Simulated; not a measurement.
## Run report: BSi₄H₁₁Cl₂O₂, geometry relaxation (part 1 of 2)

- system: BSi₄H₁₁Cl₂O₂
- method: RKS PBE0-D4/def2-TZVP

The geometry is a transition state displaced along its imaginary mode. The reaction was set up to form B1–O10 and Cl2–H9 and to break B1–Cl2 and H9–O10 (atoms counted from 1 in the order of the input); sticks are drawn by distance alone. Figures and captions count atoms from 1; the log counts them from 0 in places.

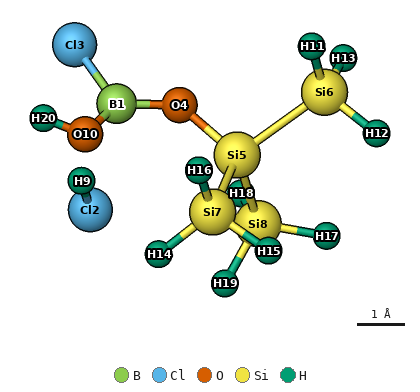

The starting structure (ball-and-stick view, seen at a tilt; atoms are numbered from 1 in the order of the input). Bond lengths as drawn: B–Cl 1.84 Å, B–O 1.35 to 1.36 Å, Cl–H 1.40 Å, H–O 0.96 Å, H–Si 1.48 to 1.49 Å, O–Si 1.69 Å and Si–Si 2.34 to 2.35 Å.

### Key numbers

- outcome: converged
- total energy: −61488.1079 eV
- mean-field energy: −61487.4779 eV
- dispersion energy: −0.6300 eV
- SCF solution under orbital rotations: stable
- largest force (length of the vector) at the end: 0.004 eV/Å
- dipole moment: 1.48 D
- hardware: 4 CPU threads and a GPU, shared host
- wall time: 2 min (CPU time 3.4 min)
- peak memory: 1.1 GiB

### Input
```yaml
crystal:
  periodic: [false, false, false]
  atoms:
    - {symbol: B, position_ang: [-1.643367, -1.114909, -1.188728]}
    - {symbol: Cl, position_ang: [-0.062564, -3.119945, -0.392723]}
    - {symbol: Cl, position_ang: [-2.235315, -1.684716, -2.829934]}
    - {symbol: O, position_ang: [-0.691974, -0.143125, -1.210913]}
    - {symbol: Si, position_ang: [0.343644, 0.540463, -0.061326]}
    - {symbol: Si, position_ang: [0.570092, 2.783887, -0.687268]}
    - {symbol: Si, position_ang: [-0.537444, 0.410507, 2.106971]}
    - {symbol: Si, position_ang: [2.441085, -0.521331, -0.136207]}
    - {symbol: H, position_ang: [-1.246897, -2.460990, -0.033097]}
    - {symbol: O, position_ang: [-2.315206, -1.524880, -0.091384]}
    - {symbol: H, position_ang: [-0.748476, 3.464106, -0.711897]}
    - {symbol: H, position_ang: [1.439825, 3.453876, 0.311714]}
    - {symbol: H, position_ang: [1.195295, 2.899980, -2.030332]}
    - {symbol: H, position_ang: [-0.655303, -0.999937, 2.561481]}
    - {symbol: H, position_ang: [0.416277, 1.126101, 3.004089]}
    - {symbol: H, position_ang: [-1.869486, 1.069073, 2.198702]}
    - {symbol: H, position_ang: [3.464511, 0.523760, 0.147178]}
    - {symbol: H, position_ang: [2.675985, -1.078861, -1.502033]}
    - {symbol: H, position_ang: [2.557274, -1.589788, 0.875393]}
    - {symbol: H, position_ang: [-3.097957, -2.033272, -0.329887]}
basis:
  gaussian: {orbitals: def2-TZVP}
hamiltonian: {xc: pbe0, dispersion: d4}
relax: {f_tol: 0.005, max_steps: 200}
```

Command:
```bash
dft run in.yaml --threads 4 --pin off --events-out ev --progress --plain --max-ram 66560MiB --backend cuda --devices 0, --max-vram 37GiB
```

### The program's output
```
Functional definition: PBE0
  name "PBE0"
  cite "Adamo & Barone, J. Chem. Phys. 110, 6158 (1999) doi:10.1063/1.478522"
  cite "Perdew, Burke & Ernzerhof, Phys. Rev. Lett. 77, 3865 (1996) doi:10.1103/PhysRevLett.77.3865"
  parent pbe
  parameter a = 0.25
  parameter kappa = 0.804
  parameter beta = 0.06672455060314922
  exchange = (1 - a)*pbe_x(kappa = kappa, mu = beta*pi^2/3) + a*exact_x
  correlation = pbe_c(beta = beta)
2563 factors; their error is unknown
mean field evaluation 1: about -61479.6723 eV, gradient 6.5e1 eV
mean field evaluation 2: about -61468.1640 eV, gradient 1.0e2 eV
mean field evaluation 4: about -61486.4151 eV, gradient 5.7e0 eV
mean field evaluation 8: about -61486.4670 eV, gradient 3.2e-1 eV
mean field evaluation 16: about -61486.6838 eV, gradient 3.6e-3 eV
mean field -61486.68381272 eV, -2259.5939529461 hartree, gradient 6.2e-5 eV, S^2 0.000000; 0 other end points of the search recorded, 0 dependent functions left out
the calculation of the forces begins
reference -61486.68386444 eV, -2259.5939548470 hartree; 61, 61 occupied and 320, 320 virtual orbitals, 2563 factors
relax step   1: F+E_penalty+E_count = -61487.34653049 eV  Δ(F+E_penalty+E_count) = +0.000e0 eV  max|allowed force component| = 3.448e0 eV/Å  Δτ_max = 0.0000 Å  (31 SCF iters, accepted)
these checks for a lower state are left out or cut short: starts, cluster_reference, orbital_swaps, neighbouring_geometries, increment
2563 factors; their error is unknown
mean field -61487.06900288 eV, -2259.6081084236 hartree, gradient 1.4e-5 eV, S^2 0.000000; 0 other end points of the search recorded, 0 dependent functions left out
[... from here on the field's lines of each further geometry are left out, up to the last ...]
relax step   2: F+E_penalty+E_count = -61487.72534737 eV  Δ(F+E_penalty+E_count) = -3.788e-1 eV  max|allowed force component| = 1.471e0 eV/Å  Δτ_max = 0.1975 Å  (31 SCF iters, accepted)
relax step   3: F+E_penalty+E_count = -61487.92409096 eV  Δ(F+E_penalty+E_count) = -1.987e-1 eV  max|allowed force component| = 9.679e-1 eV/Å  Δτ_max = 0.1949 Å  (31 SCF iters, accepted)
relax step   4: F+E_penalty+E_count = -61488.02259568 eV  Δ(F+E_penalty+E_count) = -9.850e-2 eV  max|allowed force component| = 8.565e-1 eV/Å  Δτ_max = 0.1948 Å  (31 SCF iters, accepted)
relax step   5: F+E_penalty+E_count = -61488.06480434 eV  Δ(F+E_penalty+E_count) = -4.221e-2 eV  max|allowed force component| = 7.501e-1 eV/Å  Δτ_max = 0.2000 Å  (31 SCF iters, accepted)
relax step   6: F+E_penalty+E_count = -61488.08699138 eV  Δ(F+E_penalty+E_count) = -2.219e-2 eV  max|allowed force component| = 3.864e-1 eV/Å  Δτ_max = 0.1471 Å  (32 SCF iters, accepted)
relax step   7: F+E_penalty+E_count = -61488.09397275 eV  Δ(F+E_penalty+E_count) = -6.981e-3 eV  max|allowed force component| = 1.201e-1 eV/Å  Δτ_max = 0.0855 Å  (33 SCF iters, accepted)
relax step   8: F+E_penalty+E_count = -61488.09753335 eV  Δ(F+E_penalty+E_count) = -3.561e-3 eV  max|allowed force component| = 1.208e-1 eV/Å  Δτ_max = 0.0625 Å  (33 SCF iters, accepted)
relax step   9: F+E_penalty+E_count = -61488.09971874 eV  Δ(F+E_penalty+E_count) = -2.185e-3 eV  max|allowed force component| = 9.386e-2 eV/Å  Δτ_max = 0.0778 Å  (32 SCF iters, accepted)
relax step  10: F+E_penalty+E_count = -61488.10070861 eV  Δ(F+E_penalty+E_count) = -9.899e-4 eV  max|allowed force component| = 6.425e-2 eV/Å  Δτ_max = 0.0438 Å  (33 SCF iters, accepted)
relax step  11: F+E_penalty+E_count = -61488.10074600 eV  Δ(F+E_penalty+E_count) = -3.740e-5 eV  max|allowed force component| = 4.560e-2 eV/Å  Δτ_max = 0.0442 Å  (32 SCF iters, accepted)
relax step  12: F+E_penalty+E_count = -61488.10148979 eV  Δ(F+E_penalty+E_count) = -7.438e-4 eV  max|allowed force component| = 3.356e-2 eV/Å  Δτ_max = 0.0183 Å  (33 SCF iters, accepted)
relax step  13: F+E_penalty+E_count = -61488.10164731 eV  Δ(F+E_penalty+E_count) = -1.575e-4 eV  max|allowed force component| = 2.628e-2 eV/Å  Δτ_max = 0.0227 Å  (33 SCF iters, accepted)
relax step  14: F+E_penalty+E_count = -61488.10179281 eV  Δ(F+E_penalty+E_count) = -1.455e-4 eV  max|allowed force component| = 1.280e-2 eV/Å  Δτ_max = 0.0116 Å  (25 SCF iters, accepted)
relax step  15: F+E_penalty+E_count = -61488.10206121 eV  Δ(F+E_penalty+E_count) = -2.684e-4 eV  max|allowed force component| = 1.730e-2 eV/Å  Δτ_max = 0.0285 Å  (33 SCF iters, accepted)
relax step  16: F+E_penalty+E_count = -61488.09993848 eV  Δ(F+E_penalty+E_count) = +2.123e-3 eV  max|allowed force component| = 1.686e-1 eV/Å  Δτ_max = 0.1928 Å  (31 SCF iters, rejected (line search))
relax step  17: F+E_penalty+E_count = -61487.92457834 eV  Δ(F+E_penalty+E_count) = +1.775e-1 eV  max|allowed force component| = 3.449e0 eV/Å  Δτ_max = 0.0511 Å  (31 SCF iters, rejected (line search))
relax step  18: F+E_penalty+E_count = -61488.10233155 eV  Δ(F+E_penalty+E_count) = -2.703e-4 eV  max|allowed force component| = 9.744e-3 eV/Å  Δτ_max = 0.0256 Å  (33 SCF iters, accepted)
relax step  19: F+E_penalty+E_count = -61488.10317019 eV  Δ(F+E_penalty+E_count) = -8.386e-4 eV  max|allowed force component| = 5.092e-2 eV/Å  Δτ_max = 0.0978 Å  (32 SCF iters, accepted)
relax step  20: F+E_penalty+E_count = -61488.10326352 eV  Δ(F+E_penalty+E_count) = -9.332e-5 eV  max|allowed force component| = 9.347e-2 eV/Å  Δτ_max = 0.0762 Å  (32 SCF iters, accepted)
relax step  21: F+E_penalty+E_count = -61488.10386300 eV  Δ(F+E_penalty+E_count) = -5.995e-4 eV  max|allowed force component| = 7.057e-2 eV/Å  Δτ_max = 0.0198 Å  (33 SCF iters, accepted)
relax step  22: F+E_penalty+E_count = -61488.10484038 eV  Δ(F+E_penalty+E_count) = -9.774e-4 eV  max|allowed force component| = 3.286e-2 eV/Å  Δτ_max = 0.0413 Å  (33 SCF iters, accepted)
relax step  23: F+E_penalty+E_count = -61488.10533405 eV  Δ(F+E_penalty+E_count) = -4.937e-4 eV  max|allowed force component| = 3.378e-2 eV/Å  Δτ_max = 0.0435 Å  (33 SCF iters, accepted)
relax step  24: F+E_penalty+E_count = -61488.10458264 eV  Δ(F+E_penalty+E_count) = +7.514e-4 eV  max|allowed force component| = 1.131e-1 eV/Å  Δτ_max = 0.1375 Å  (31 SCF iters, rejected (line search))
relax step  25: F+E_penalty+E_count = -61488.05175006 eV  Δ(F+E_penalty+E_count) = +5.358e-2 eV  max|allowed force component| = 6.449e-1 eV/Å  Δτ_max = 0.0688 Å  (31 SCF iters, rejected (line search))
relax step  26: F+E_penalty+E_count = -61488.10591450 eV  Δ(F+E_penalty+E_count) = -5.805e-4 eV  max|allowed force component| = 7.753e-3 eV/Å  Δτ_max = 0.0344 Å  (33 SCF iters, accepted)
relax step  27: F+E_penalty+E_count = -61488.10660790 eV  Δ(F+E_penalty+E_count) = -6.934e-4 eV  max|allowed force component| = 3.275e-2 eV/Å  Δτ_max = 0.0989 Å  (32 SCF iters, accepted)
relax step  28: F+E_penalty+E_count = -61488.10641725 eV  Δ(F+E_penalty+E_count) = +1.906e-4 eV  max|allowed force component| = 5.728e-2 eV/Å  Δτ_max = 0.0549 Å  (32 SCF iters, rejected (line search))
relax step  29: F+E_penalty+E_count = -61488.10691245 eV  Δ(F+E_penalty+E_count) = -3.046e-4 eV  max|allowed force component| = 2.698e-2 eV/Å  Δτ_max = 0.0270 Å  (33 SCF iters, accepted)
relax step  30: F+E_penalty+E_count = -61488.10712078 eV  Δ(F+E_penalty+E_count) = -2.083e-4 eV  max|allowed force component| = 3.057e-2 eV/Å  Δτ_max = 0.0524 Å  (32 SCF iters, accepted)
relax step  31: F+E_penalty+E_count = -61488.10726057 eV  Δ(F+E_penalty+E_count) = -1.398e-4 eV  max|allowed force component| = 3.472e-2 eV/Å  Δτ_max = 0.0293 Å  (33 SCF iters, accepted)
relax step  32: F+E_penalty+E_count = -61488.10741556 eV  Δ(F+E_penalty+E_count) = -1.550e-4 eV  max|allowed force component| = 2.971e-2 eV/Å  Δτ_max = 0.0139 Å  (34 SCF iters, accepted)
relax step  33: F+E_penalty+E_count = -61488.10763544 eV  Δ(F+E_penalty+E_count) = -2.199e-4 eV  max|allowed force component| = 2.318e-2 eV/Å  Δτ_max = 0.0356 Å  (33 SCF iters, accepted)
relax step  34: F+E_penalty+E_count = -61488.10771251 eV  Δ(F+E_penalty+E_count) = -7.707e-5 eV  max|allowed force component| = 2.325e-2 eV/Å  Δτ_max = 0.0336 Å  (33 SCF iters, accepted)
relax step  35: F+E_penalty+E_count = -61488.10775547 eV  Δ(F+E_penalty+E_count) = -4.296e-5 eV  max|allowed force component| = 2.288e-2 eV/Å  Δτ_max = 0.0264 Å  (33 SCF iters, accepted)
relax step  36: F+E_penalty+E_count = -61488.10778338 eV  Δ(F+E_penalty+E_count) = -2.792e-5 eV  max|allowed force component| = 1.971e-2 eV/Å  Δτ_max = 0.0192 Å  (33 SCF iters, accepted)
relax step  37: F+E_penalty+E_count = -61488.10780989 eV  Δ(F+E_penalty+E_count) = -2.651e-5 eV  max|allowed force component| = 1.518e-2 eV/Å  Δτ_max = 0.0110 Å  (34 SCF iters, accepted)
relax step  38: F+E_penalty+E_count = -61488.10783204 eV  Δ(F+E_penalty+E_count) = -2.215e-5 eV  max|allowed force component| = 1.064e-2 eV/Å  Δτ_max = 0.0042 Å  (26 SCF iters, accepted)
relax step  39: F+E_penalty+E_count = -61488.10784364 eV  Δ(F+E_penalty+E_count) = -1.160e-5 eV  max|allowed force component| = 6.024e-3 eV/Å  Δτ_max = 0.0040 Å  (25 SCF iters, accepted)
relax step  40: F+E_penalty+E_count = -61488.10784956 eV  Δ(F+E_penalty+E_count) = -5.920e-6 eV  max|allowed force component| = 3.693e-3 eV/Å  Δτ_max = 0.0027 Å  (25 SCF iters, accepted)
relax step  41: F+E_penalty+E_count = -61488.10785633 eV  Δ(F+E_penalty+E_count) = -6.764e-6 eV  max|allowed force component| = 3.004e-3 eV/Å  Δτ_max = 0.0067 Å  (26 SCF iters, accepted)
relax step  42: F+E_penalty+E_count = -61488.10786013 eV  Δ(F+E_penalty+E_count) = -3.807e-6 eV  max|allowed force component| = 3.340e-3 eV/Å  Δτ_max = 0.0070 Å  (26 SCF iters, accepted)
the calculation of the forces begins
reference -61487.47793993 eV, -2259.6231365831 hartree; 61, 61 occupied and 320, 320 virtual orbitals, 2563 factors
relax step  43: F+E_penalty+E_count = -61488.10786230 eV  Δ(F+E_penalty+E_count) = -2.166e-6 eV  max|allowed force component| = 3.032e-3 eV/Å  Δτ_max = 0.0053 Å  (24 SCF iters, accepted)
2563 factors; their error is unknown
mean field evaluation 320: about -61487.4778 eV, gradient 2.8e-1 eV
```

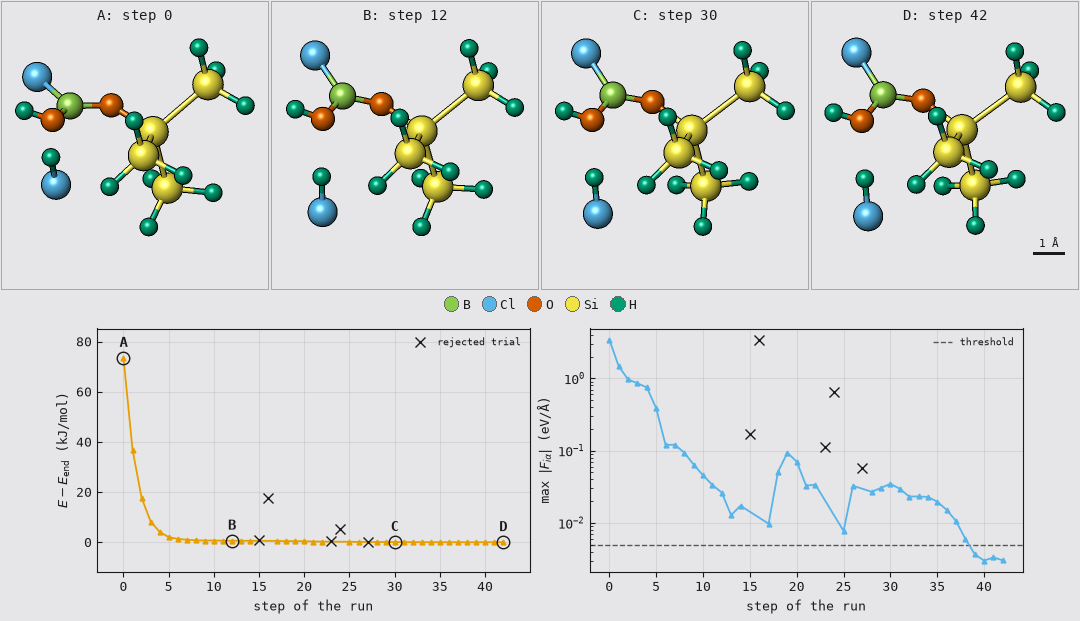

Frames of the relaxation (ball-and-stick view, seen at a tilt) above the curves, on which the letters mark them (the first geometry is step 0 here and step 1 in the log).

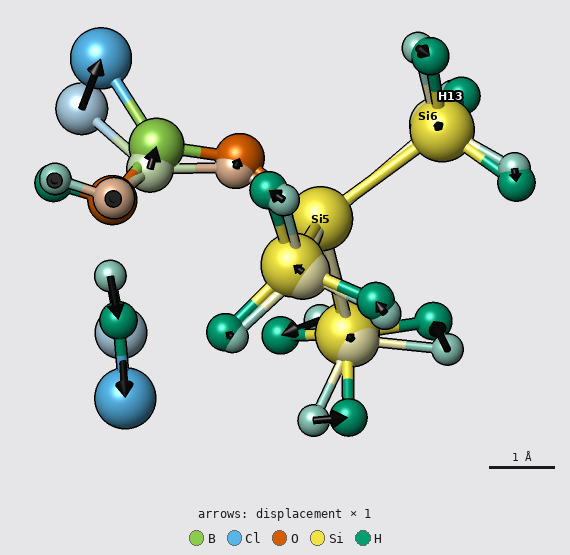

Start (faint) and end (solid) with the displacements as black arrows, at true length (ball-and-stick view, seen at a tilt). The two geometries are laid on each other by the best rigid fit. The largest move after the best rigid fit is that of Cl2, 1.18 Å. By element the largest moves are Cl 1.18 Å, H 0.83 Å, O 0.39 Å, B 0.38 Å, Si 0.19 Å. Among the contacts that change: Cl2–H9 1.402 → 1.294 Å, B1–Cl3 1.835 → 1.770 Å, B1–O4 1.360 → 1.331 Å, B1–O10 1.350 → 1.371 Å. Among the angles that change: Cl3–B1–O4 115.6° → 120.1°, O4–B1–O10 125.3° → 121.1°, Si7–Si5–Si8 109.9° → 112.6°. The energy falls by 73.5 kJ/mol in 42 geometry steps. Largest force component: 3.4 eV/Å at the start, 0.003 eV/Å at the end. The line search rejected the trial steps at points 15, 16, 23, 24, 27 (counted from 0) and went back. (Atoms are counted from 1 in the order of the input.)

```
mean field -61487.47788851 eV, -2259.6231346932 hartree, gradient 2.1e-5 eV, S^2 0.000000; 1 other end points of the search recorded, 0 dependent functions left out
the calculation of the forces begins
reference -61487.47793993 eV, -2259.6231365831 hartree; 61, 61 occupied and 320, 320 virtual orbitals, 2563 factors
Total energy: -61488.10791373 eV, -2259.6462876930 hartree
Atom 0 at    -1.753394    -0.840858    -1.437385 Å, force    -0.001409    -0.000048    -0.000594 eV/Å
Atom 1 at     0.268537    -3.512809     0.654887 Å, force    -0.001490     0.000950    -0.000573 eV/Å
Atom 2 at    -2.703393    -0.893171    -2.930464 Å, force     0.000017    -0.000291    -0.000783 eV/Å
Atom 3 at    -0.710009    -0.019505    -1.339384 Å, force     0.002081     0.002809     0.000029 eV/Å
Atom 4 at     0.303212     0.548067    -0.119300 Å, force     0.000327    -0.000353    -0.000049 eV/Å
Atom 5 at     0.623626     2.828137    -0.545218 Å, force    -0.000161     0.001688    -0.000506 eV/Å
Atom 6 at    -0.675717     0.341803     2.002516 Å, force    -0.000719    -0.001027    -0.000220 eV/Å
Atom 7 at     2.385341    -0.544162    -0.265685 Å, force     0.001676     0.000651    -0.000462 eV/Å
Atom 8 at    -0.744443    -2.775423     0.330639 Å, force     0.000904    -0.000855     0.000291 eV/Å
Atom 9 at    -2.112469    -1.657163    -0.395641 Å, force     0.000181    -0.003032     0.002899 eV/Å
Atom 10 at    -0.653489     3.585365    -0.444756 Å, force     0.001385    -0.000716    -0.000101 eV/Å
Atom 11 at     1.576765     3.351835     0.471431 Å, force    -0.001245    -0.000971    -0.001020 eV/Å
Atom 12 at     1.202955     3.030071    -1.900255 Å, force    -0.000515     0.000048     0.001475 eV/Å
Atom 13 at    -0.755445    -1.057887     2.489601 Å, force     0.000096     0.000705    -0.000237 eV/Å
Atom 14 at     0.179325     1.130571     2.932874 Å, force     0.000147     0.000118    -0.000357 eV/Å
Atom 15 at    -2.039435     0.938680     1.990553 Å, force    -0.000038     0.000086     0.000214 eV/Å
Atom 16 at     3.416658     0.447201    -0.681066 Å, force    -0.001056    -0.001062     0.000355 eV/Å
Atom 17 at     2.313683    -1.619484    -1.287485 Å, force     0.000034     0.000023     0.000434 eV/Å
Atom 18 at     2.782641    -1.110285     1.048883 Å, force    -0.000098     0.000145    -0.000384 eV/Å
Atom 19 at    -2.904951    -2.170986    -0.574946 Å, force    -0.000115     0.001132    -0.000410 eV/Å
Dipole moment:    -0.291502     0.073046     0.068512 e Å
```

Hardware used: one NVIDIA H100 GPU, with 4 threads of AMD EPYC 7R13. The machine and GPU were shared with other jobs. The program was a development build.
